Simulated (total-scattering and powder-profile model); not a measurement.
# How small crystallites broaden the lines of K₂MnS₂

K₂MnS₂ (space group Ibam, No. 72), with a = 6.932 Å, b = 12.636 Å and c = 6.179 Å. The lines were simulated for Cu Kα₁ and Kα₂ radiation with everything equal but the crystallites: large ones, ones of 30 nm and 5 nm, and ones with a microstrain of 0.4 %. The left panel shows the shape that the simulation gives one line, without its neighbours; the right one shows the widths of all lines. All widths are those of the Kα₁ line alone; the Kα₂ line beside it widens the peak that is measured.

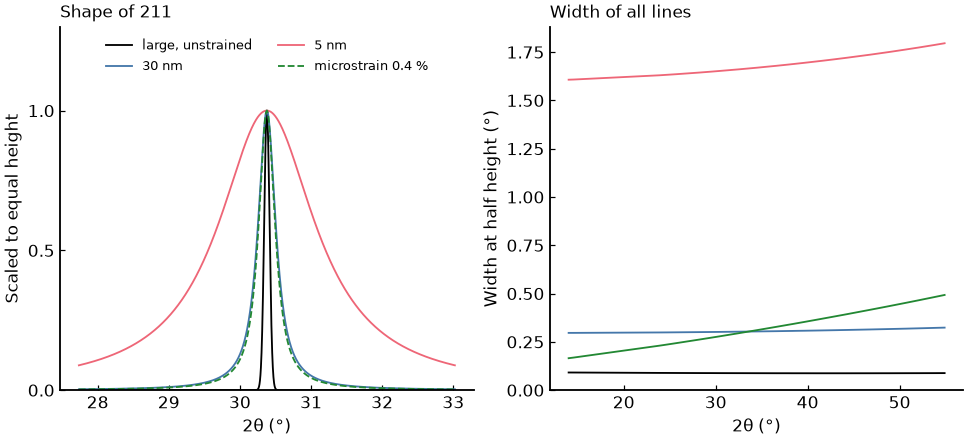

(211) at 30.4° is 0.088° wide for large, unstrained crystallites, which is the instrument's share, and 1.652° for crystallites of 5 nm. Scherrer's formula D = 0.9λ/(β cos θ), with the difference of 1.564° as β, gives 5.3 nm, close to the 5 nm put in. Microstrain, a spread of the lattice constants, broadens lines by 4ε tan θ and so acts most at high angles (0.165° to 0.493° wide over this range at 0.4 %), while the size broadens them by 1/cos θ, nearly evenly at low angles. That difference tells the two apart.
